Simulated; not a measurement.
Run report: C₂H₄BrN, single-point calculation

The run: single-point calculation of C₂H₄BrN, SMILES C=C(N)Br. Method and program: RKS CAM-B3LYP/def2-TZVPP.

The geometry comes from this level: PBE0-D4/def2-TZVP.

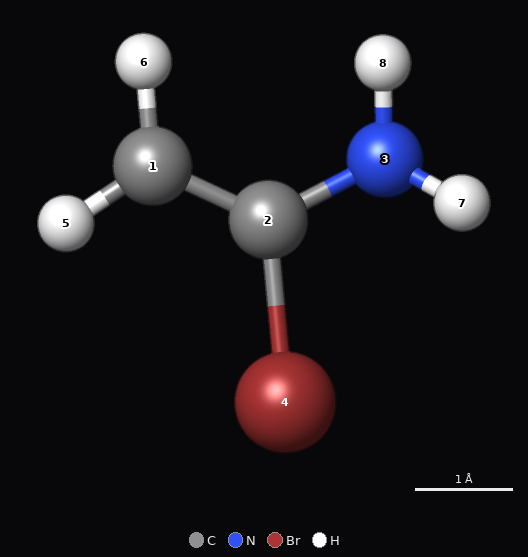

*The structure (ball-and-stick view, seen on its broad side; atoms are numbered from 1 in the order of the input).*

Bond lengths as drawn: Br–C 1.90 Å, C–C 1.33 Å, C–H 1.08 Å, C–N 1.38 Å and H–N 1.01 Å.

**Input**
```yaml
crystal:
  periodic: [false, false, false]
  atoms:
    - {symbol: C, position_ang: [0.222665, 1.181130, -0.184986]}
    - {symbol: C, position_ang: [-0.232669, -0.065666, -0.238558]}
    - {symbol: N, position_ang: [0.322724, -1.189949, 0.328113]}
    - {symbol: Br, position_ang: [-1.768763, -0.476784, -1.272868]}
    - {symbol: H, position_ang: [-0.238996, 1.974616, -0.750391]}
    - {symbol: H, position_ang: [1.088416, 1.414078, 0.424812]}
    - {symbol: H, position_ang: [-0.332660, -1.897777, 0.618169]}
    - {symbol: H, position_ang: [1.031482, -0.996748, 1.019909]}
basis:
  gaussian: {orbitals: def2-TZVPP, final_grid: {core_spheres: 20, valence_spheres: 16, degree: 47}}
hamiltonian: {xc: {name: CAM-B3LYP}}
```

Hardware: 2 threads of Arm Neoverse V1, 23 GiB of memory available, shared host.

Launched with:
```bash
dft run in.yaml --threads 2 --pin off --events-out ev --progress --plain --max-ram 4352MiB
```

**The program's output**
```
Functional definition: CAM-B3LYP
  name "CAM-B3LYP"
  cite "Yanai, Tew & Handy, Chem. Phys. Lett. 393, 51 (2004) doi:10.1016/j.cplett.2004.06.011"
  cite "Iikura, Tsuneda, Yanai & Hirao, J. Chem. Phys. 115, 3540 (2001) doi:10.1063/1.1383587"
  cite "Becke, Phys. Rev. A 38, 3098 (1988) doi:10.1103/PhysRevA.38.3098"
  cite "Lee, Yang & Parr, Phys. Rev. B 37, 785 (1988) doi:10.1103/PhysRevB.37.785"
  cite "Vosko, Wilk & Nusair, Can. J. Phys. 58, 1200 (1980) doi:10.1139/p80-159"
  parameter alpha = 0.19
  parameter beta = 0.46
  parameter omega = 0.33/bohr
  parameter ac = 0.81
  # Exact exchange under (alpha + beta erf(omega r))/r, Becke's under what is left of 1/r.
  exchange = (1 - alpha - beta)*b88_x + beta*b88_x_sr(omega) + alpha*exact_x + beta*exact_x_lr(omega)
  correlation = (1 - ac)*vwn5_c + ac*lyp_c
1164 factors; their error is unknown
261 factors; integrals over basis functions are off by at most 2.0e-5 eV
mean field evaluation 1: about -73671.0520 eV, gradient 5.7e1 eV
mean field evaluation 2: about -73671.0471 eV, gradient 5.6e1 eV
mean field evaluation 4: about -73677.5881 eV, gradient 2.6e0 eV
mean field evaluation 8: about -73677.6004 eV, gradient 5.7e-2 eV
mean field evaluation 16: about -73677.9259 eV, gradient 8.7e-5 eV
mean field -73677.92593272 eV, -2707.6138373354 hartree, gradient 2.4e-5 eV, S^2 0.000000; 0 other end points of the search recorded, 0 dependent functions left out
reference -73677.92604496 eV, -2707.6138414604 hartree; 29, 29 occupied and 168, 168 virtual orbitals, 1164 factors
Total energy: -73677.92604496 eV, -2707.6138414604 hartree
```

**Key numbers**

| quantity | value |
| --- | --- |
| outcome | converged |
| total energy | −73677.9260 eV |
| SCF solution under orbital rotations | stable |
| wall time | 6.5 s (CPU time 12 s) |
| peak memory | 0.41 GiB |
